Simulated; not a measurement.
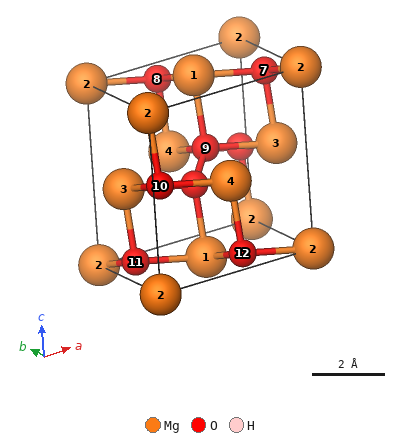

*The structure (ball-and-stick view of the cell of the calculation, seen slightly off an axis; atoms are numbered from 1 in the order of the input). An atom can appear more than once, as a periodic image.*

Single-point calculation of Mg₄HO₈ (charge +1)

System: Mg₄HO₈ (defect cell, 13 atoms in the cell, total charge +1).
Method: DFT PBE, scalar-relativistic, plane waves, PAW, PAW set soft_1, no spin polarisation.

The structure derives from a Materials Project entry. Figures and captions count atoms from 1; the log counts them from 0 in places.

**Input**
```yaml
crystal:
  lattice:
    - [-3.2061686422, -1.8510823286, 3.4867686335]
    - [3.2061686422, -1.8510823286, 3.4867686335]
    - [0.0, 3.7021646573, 3.4867686335]
  atoms:
    - { symbol: Mg, position: [0.5, 0.5, 0.0] }
    - { symbol: Mg, position: [0.0, 0.0, 0.0] }
    - { symbol: Mg, position: [0.0, 0.5, 0.5] }
    - { symbol: Mg, position: [0.5, 0.0, 0.5] }
    - { symbol: O, position: [0.4288833844, 0.4288833844, 0.4288833844] }
    - { symbol: O, position: [0.9288833844, 0.9288833844, 0.4288833844] }
    - { symbol: O, position: [0.9288833844, 0.4288833844, 0.9288833844] }
    - { symbol: O, position: [0.4288833844, 0.9288833844, 0.9288833844] }
    - { symbol: O, position: [0.5711166156, 0.5711166156, 0.5711166156] }
    - { symbol: O, position: [0.0711166156, 0.0711166156, 0.5711166156] }
    - { symbol: O, position: [0.0711166156, 0.5711166156, 0.0711166156] }
    - { symbol: O, position: [0.5711166156, 0.0711166156, 0.0711166156] }
    - { symbol: H, position: [0.5000094114, 0.6250094114, 0.3750094114] }
total_charge: 1
basis:
  ecutwfc: 420
kpoints:
  mp_grid: { grid: [6, 6, 6] }
hamiltonian:
  xc: pbe
  pseudopotentials: { kind: paw, paw: { folder: soft_1 } }
scf:
  occupations: { method: gaussian, width: 0.05 }
output:
  forces: true
  stress: true
  eigenvalues: true
  write_density: true
  write_potential: true
  elf: true
  volumetric_format: npy
```

Run on 4 threads of Arm Neoverse N1, 98 GiB of memory available, shared host.

Run as:
```bash
dft run input.yaml --threads 4 --pin off --max-ram 8192MiB --backend cpu --events-out ev --progress --plain --runs-dir out
```

**The program's output**
```
Warning: at least one further symmetry operation maps every atom of the structure, as the run holds it, onto an atom to within 3.01e-5 (fractional), and is not used: no operation is sought that the atoms, as the run holds them, miss by more than 2.00e-5, twice crystal.symmetry.tolerance (1.0e-5). The run uses 1 unitary operations. The run imposes no operation that its atoms and lattice do not hold. Figures that only the operations left out would make equal are not made equal, and some can differ by far more than the structure misses those operations by: interpolated phonon frequencies and what the tetrahedron methods give by atom among them (crystal.symmetry.tolerance lists what is known). If the more symmetric structure is meant (of a frozen-density pass: in the run whose state it reads), write the positions to more decimals or symmetrise them. If the atoms are displaced on purpose, the operation is rightly left out
Engine: dft, aarch64-unknown-linux-gnu
Pseudopotentials: kind: paw
Pseudopotential: Mg, paw, valence charge 10, recommended cutoff 420 eV (normal), [file]
Pseudopotential: O, paw, valence charge 6, recommended cutoff 420 eV (normal), [file]
Pseudopotential: H, paw, valence charge 1, recommended cutoff 420 eV (normal), [file]
Functional definition: PBE
  parameter kappa = 0.804
  parameter beta = 0.06672455060314922
  exchange = pbe_x(kappa = kappa, mu = beta*pi^2/3)
  correlation = pbe_c(beta = beta)
Crystal: 13 atoms, lattice volume = 124.161 Å³
Basis set: ecut = 420 eV, 2471 PW (Γ), exchange–correlation on 72×72×72 points (8 copies of the dense FFT grid, shifted against one another)
Bands: 57, of which v1, the nominal top of the filled ones, is band 44 counted from 1 (43 counted from 0)
Symmetry: 1 space group operations
Space group: P1 (ITA 1), of the structure as read, at distance tolerance 5.0e-5 Å
k-points: 112 of 216 (time reversal used)
Non-local potential: Mg, projectors of the file, l = 0: 3, l = 1: 2, l = 2: 1
Non-local potential: O, projectors of the file, l = 0: 2, l = 1: 2, l = 2: 1
Non-local potential: H, projectors of the file, l = 0: 2, l = 1: 1
PAW form: soft (Blöchl's): semilocal exchange-correlation on the pseudo side does not see the compensation charge
PAW one-centre angular grid: Mg, 110 points (default); XC on 64 Gauss nodes
PAW one-centre angular grid: O, 110 points (default); XC on 64 Gauss nodes
PAW one-centre angular grid: H, 110 points (default); XC on 64 Gauss nodes
Initial density: superposition of atomic densities (chi_scale 0.1, normalization cell, long waves kept (reshape's long-wave potential 0.01 eV rms))
Initial wavefunctions: pseudopotential atomic-orbital guess
Functional: x = pbe(κ = 0.804, μ = 0.2195149727645171), c = pbe(β = 0.06672455060314922)
SCF iter   1: F=—  HF=-12261.158929 eV  |F-HF|=—  |Δ(HF+E_count)|=         —  Δρ=1.47e-1  dr2=1.65e1  ethr=3.10e-3  ⟨swp⟩=6.0  Hψ=25999  notcnv=0  defer=54
preconditioner: auto → Resta (q_TF=auto, 2.576 Å⁻¹)  ε∞=3.6  [insulator: Δε(μ)=2.414 eV  Ē_g=15.342 eV  σ=0.050 eV  W_gap=1.00  n_scr=32 (ndim 8)  ℏωp=24.9 eV  f_vac=0.000  D(μ)=0.00/eV (n_scr^D=0)  ε∞_Penn≈3.6]
SCF iter   2: F=—  HF=-12256.410148 eV  |F-HF|=—  |Δ(HF+E_count)|=    4.75e0  Δρ=7.32e-2  dr2=4.64e0  ethr=3.10e-3  ⟨swp⟩=2.9  Hψ=12846  notcnv=0  defer=852
SCF iter   3: F=—  HF=-12255.023411 eV  |F-HF|=—  |Δ(HF+E_count)|=    1.39e0  Δρ=1.02e-2  dr2=1.77e-1  ethr=3.10e-3  ⟨swp⟩=3.0  Hψ=11215  notcnv=0  defer=852
SCF iter   4: F=—  HF=-12255.013491 eV  |F-HF|=—  |Δ(HF+E_count)|=   9.92e-3  Δρ=2.94e-3  dr2=1.14e-2  ethr=2.01e-4  ⟨swp⟩=3.0  Hψ=10917  notcnv=0  defer=878
SCF iter   5: F=—  HF=-12255.018693 eV  |F-HF|=—  |Δ(HF+E_count)|=   5.20e-3  Δρ=7.09e-4  dr2=4.96e-4  ethr=1.29e-5  ⟨swp⟩=2.0  Hψ=9301  notcnv=0  defer=878
SCF iter   6: F=—  HF=-12255.019281 eV  |F-HF|=—  |Δ(HF+E_count)|=   5.87e-4  Δρ=1.38e-4  dr2=2.47e-5  ethr=5.63e-7  ⟨swp⟩=2.0  Hψ=9873  notcnv=0  defer=878
SCF iter   7: F=—  HF=-12255.020505 eV  |F-HF|=—  |Δ(HF+E_count)|=   1.22e-3  Δρ=4.47e-5  dr2=1.80e-6  ethr=2.81e-8  ⟨swp⟩=2.0  Hψ=10510  notcnv=0  defer=878
SCF iter   8: F=—  HF=-12255.020505 eV  |F-HF|=—  |Δ(HF+E_count)|=   3.50e-7  Δρ=1.12e-5  dr2=1.52e-7  ethr=2.05e-9  ⟨swp⟩=2.0  Hψ=9842  notcnv=0  defer=878
SCF iter   9: F=-12255.020505 eV  HF=-12255.020505 eV  |F-HF|=4.91e-9  |Δ(HF+E_count)|=   1.57e-7  Δρ=2.31e-6  dr2=5.56e-9  ethr=1.14e-10  ⟨swp⟩=16.7  Hψ=51354  notcnv=0
SCF 1 converged in 9 iterations: F = -12255.020505 eV  dr2 = 5.56e-9
  greatest PAW one-centre occupation: 1.000 electrons in one spin orbital (limit 2), on the Mg atom at site 1 (counted from 0), in its partial waves of l = 0
SCF converged after 9 iterations
Free energy (F): -12255.020505 eV
Harris-Foulkes:  -12255.020505 eV  (|F-HF|=4.91e-9)
Internal energy: -12255.020505 eV  (E = F + TS)
E sigma→0 (E₀):  -12255.020505 eV
Fermi energy:    7.358548 eV
--- Per-component energies (eV) ---
  E_band       = -1421.914166
  E_kinetic    = 1637.605389
  E_local      = -8921.086530  (includes V_loc(G=0)·N_el)
  E_nonlocal   = 1198.362471
  E_hartree    = 3024.681505
  E_xc         = -682.379238
  E_vxc        = -872.005509  (∫ρ·V_xc dr)
  E_paw        = -2501.003569  (= ΣΔE_a)
  E_vpaw       = -514.156081  (= ΣTr[D̂ρ^β])
  E_aug_tail   = 0.005119  (compensation charges beyond the density's cutoff)
  E_ewald      = -6011.205652
  E_smearing   = -0.000000  (= −TS)
  E_closure    = -0.000000  (closes the sum)
  E_deformation_potential = 14.429620  (in the stress; not in F)
  Σ components = -12255.020505   (vs F -12255.020505, Δ=0.00e0)
--- Forces (eV/Å), atoms counted from 1 ---
  atom   1  Mg    -0.20416816    -0.46521717    -0.78073944
  atom   2  Mg     0.03779417    -0.06548750     0.00002706
  atom   3  Mg    -0.10545044     0.18228687     0.00012286
  atom   4  Mg     0.50548403    -0.05592305     0.78122827
  atom   5  O     -0.54378902     1.17401219    -3.99341582
  atom   6  O     -0.04680071     0.03271095     0.02501704
  atom   7  O      0.05114788     0.04389655     0.10286631
  atom   8  O     -0.12999825     0.14263099     0.03402336
  atom   9  O     -0.74481502     1.05773747     3.99273874
  atom  10  O     -0.06360279    -0.02232456    -0.10293095
  atom  11  O     -0.00489880     0.05689394    -0.02508304
  atom  12  O     -0.05857435     0.18394924    -0.03408121
  atom  13  H      1.30767122    -2.26516544     0.00022657
  max |Σ_I F_I| component: 4.83e-7 eV/Å
--- Stress (GPa, compression-positive) ---
        7.715876      -0.453230       1.504188
       -0.453230       8.238626       0.867690
        1.504188       0.867692      16.023244
  P = ⅓ Tr σ = 10.6592 GPa (106.592 kbar)
--- Band table (eV; the first three rows and the last of 112) ---
  k-point 0: bands = ["-67.0652", "-67.0640", "-66.7959", "-66.1154", "-33.9196", "-33.9098", "-33.8012", "-33.7881", "-33.7857", "-33.7806", "-33.6229", "-33.5312", "-33.5302", "-32.8874", "-32.8784", "-32.8775", "-18.3829", "-14.2140", "-13.7933", "-13.7016", "-10.6471", "-8.3701", "-8.2781", "-7.7692", "-3.3558", "-1.5188", "-0.0823", "0.0218", "0.8082", "0.8231", "1.6253", "2.0270", "2.1841", "2.5518", "2.9862", "3.3531", "3.3601", "3.5945", "4.7063", "5.4494", "5.6382", "6.4997", "6.5502", "6.7711", "8.2849", "10.4406", "10.4792", "10.5968", "11.5841", "13.5580", "14.2106", "14.7189", "16.8127", "17.4843", "17.9963", "18.4117", "18.8198"]
  k-point 1: bands = ["-67.0651", "-67.0641", "-66.7959", "-66.1154", "-33.9189", "-33.9105", "-33.8002", "-33.7888", "-33.7854", "-33.7812", "-33.6229", "-33.5313", "-33.5302", "-32.8874", "-32.8784", "-32.8776", "-18.3780", "-14.1914", "-13.7943", "-13.7174", "-10.6521", "-8.3757", "-8.2658", "-7.8209", "-3.3351", "-1.4850", "-0.1481", "0.0483", "0.7705", "0.9380", "1.7199", "2.0412", "2.1990", "2.5186", "2.9770", "3.2088", "3.2779", "3.6247", "4.7567", "5.4097", "5.6797", "6.4144", "6.5087", "6.6882", "8.3437", "10.5037", "10.5525", "10.7083", "11.6683", "13.7539", "14.3486", "14.8569", "16.6714", "17.3377", "17.8304", "18.2510", "18.4658"]
  k-point 2: bands = ["-67.0649", "-67.0643", "-66.7959", "-66.1154", "-33.9171", "-33.9122", "-33.7977", "-33.7908", "-33.7847", "-33.7825", "-33.6231", "-33.5314", "-33.5302", "-32.8875", "-32.8785", "-32.8778", "-18.3681", "-14.1378", "-13.8146", "-13.7392", "-10.6621", "-8.3912", "-8.2139", "-7.9462", "-3.2954", "-1.4118", "-0.2434", "0.1324", "0.6287", "1.1529", "1.9371", "2.0538", "2.2225", "2.5701", "2.8497", "2.9356", "3.1690", "3.6359", "4.8404", "5.3301", "5.8205", "6.1648", "6.4560", "6.5240", "8.4538", "10.5706", "10.7153", "10.9005", "12.0323", "13.9117", "14.6064", "15.3516", "16.5140", "16.9611", "17.5184", "18.0031", "18.1223"]
  k-point 111: bands = ["-67.0651", "-67.0641", "-66.7959", "-66.1154", "-33.9221", "-33.9083", "-33.8023", "-33.7880", "-33.7858", "-33.7805", "-33.6233", "-33.5314", "-33.5304", "-32.8877", "-32.8786", "-32.8777", "-18.3314", "-13.9595", "-13.8019", "-13.7986", "-10.8652", "-8.7712", "-7.9765", "-7.8981", "-3.3420", "-1.4305", "-0.4547", "0.2458", "0.2956", "0.9629", "1.6846", "1.8794", "2.2293", "3.1593", "3.1703", "3.1916", "3.2651", "3.9005", "5.6151", "5.7369", "5.7561", "5.8337", "6.6888", "6.7159", "7.9460", "10.0591", "10.8502", "11.1270", "11.1716", "14.1203", "15.0464", "15.4321", "15.8926", "16.3694", "16.6790", "17.3564", "17.9944"]
```

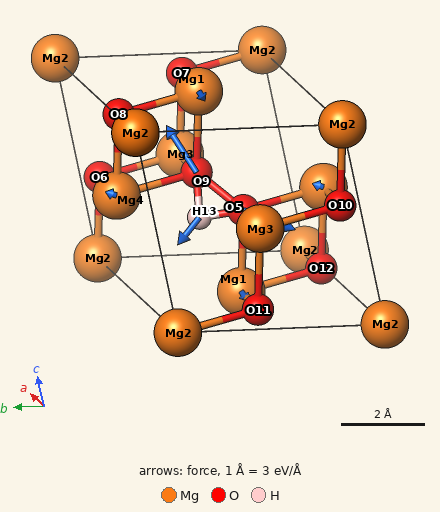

*Forces on the atoms as blue arrows (ball-and-stick view of the cell of the calculation, seen at an oblique angle; atoms are numbered from 1 in the order of the input); the smallest are left out.*

The largest act on O5, O9 (4.20 eV/Å); H13 (2.62 eV/Å). The geometry is not a stationary point of this energy.

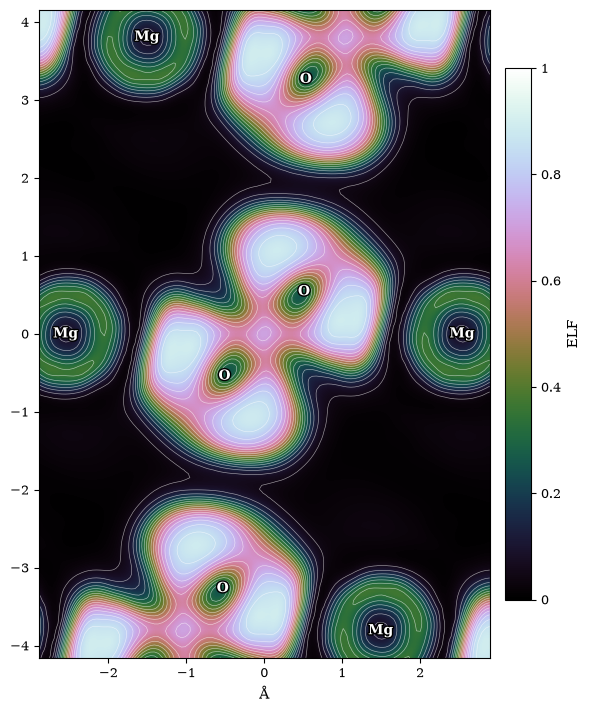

*ELF on the (11̄0) plane of the calculation cell.*

Atoms in the plane: Mg and O. O–O (1.49 Å): the ELF peaks at about 0.70 between the atoms. Mg–O (2.10 Å): the ELF is about 0.40 at the midpoint. The fields are those of the smooth PAW valence density.

**Results in brief**

| quantity | value |
| --- | --- |
| outcome | converged |
| electrons treated | 88 |
| free energy | −12255.0205 eV |
| Fermi energy | 7.359 eV |
| gap on the k-point mesh | 1.17 eV |
| pressure | 10.66 GPa |
| largest force (length of the vector) | 4.198 eV/Å |
| wall time | 54 s (CPU time 3.5 min) |
| peak memory | 0.8 GiB |

**Notes**

The cell is charged and computed with a neutralising background, so its energy and pressure depend on the cell and aren't those of a real crystal.
